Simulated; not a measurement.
# SnO₂: thermopower against doping

SnO₂ in the orthorhombic space group Pbcn, with a = 4.743 Å, b = 5.750 Å and c = 5.247 Å. Bands from the unnamed code (r²SCAN, 8 × 8 × 8 k-points) were interpolated to a fine mesh. The Boltzmann equation is solved for rigid bands with a constant relaxation time τ. The cell was relaxed with PBEsol.

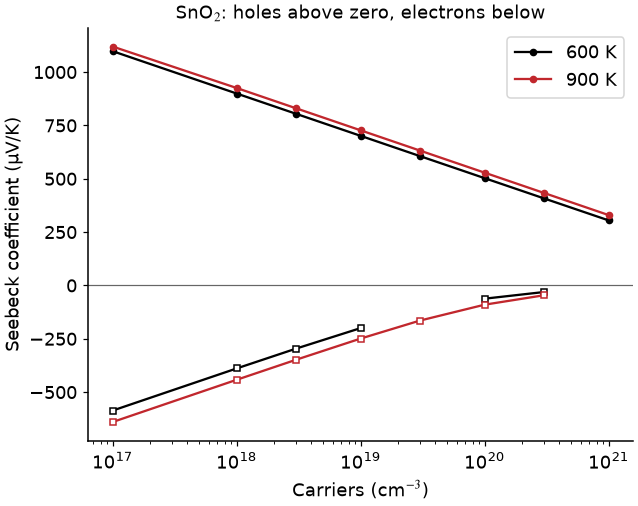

## Exercises

1. Which carriers give the larger |S| at 600 K and 10²⁰ cm⁻³?
2. What is S of electrons at 10¹⁹ cm⁻³ and 600 K?
3. What does heating to 900 K do to it?
4. Why does |S| fall with doping?

## Answers

1. Holes: 502 µV/K against 63 µV/K.
2. About −200 µV/K.
3. |S| rises to 250 µV/K.
4. More carriers bring the Fermi level closer to the band of the electrons or into it, so that each carries less energy relative to the Fermi level.

Points that the mesh of k-points doesn't resolve are missing. The bands have no spin–orbit coupling, which in a crystal with Sn shifts and splits the band edges somewhat. SnO₂ usually takes another structure.

Values given without a source come from calculations.

Measured cost of this study's runs, whether or not they are used above (unnamed code, r2SCAN, SnO2, 12 atoms, k-mesh 6×4×4, cutoff 600 eV), all on 4 threads of Arm Neoverse V1, shared host:

| run | dense mesh | runs | wall time |
| --- | --- | --- | --- |
| SCF | – | 1 | 19 s |
| SCF, dense-mesh levels and bands, from a saved state | 8×8×8 | 1 | 56 s |
| SCF and states at listed k-points, from a saved state | – | 3 | 16 to 52 s each |

Each time is that of one step. Some steps read the files of earlier runs, which need not all be listed here.
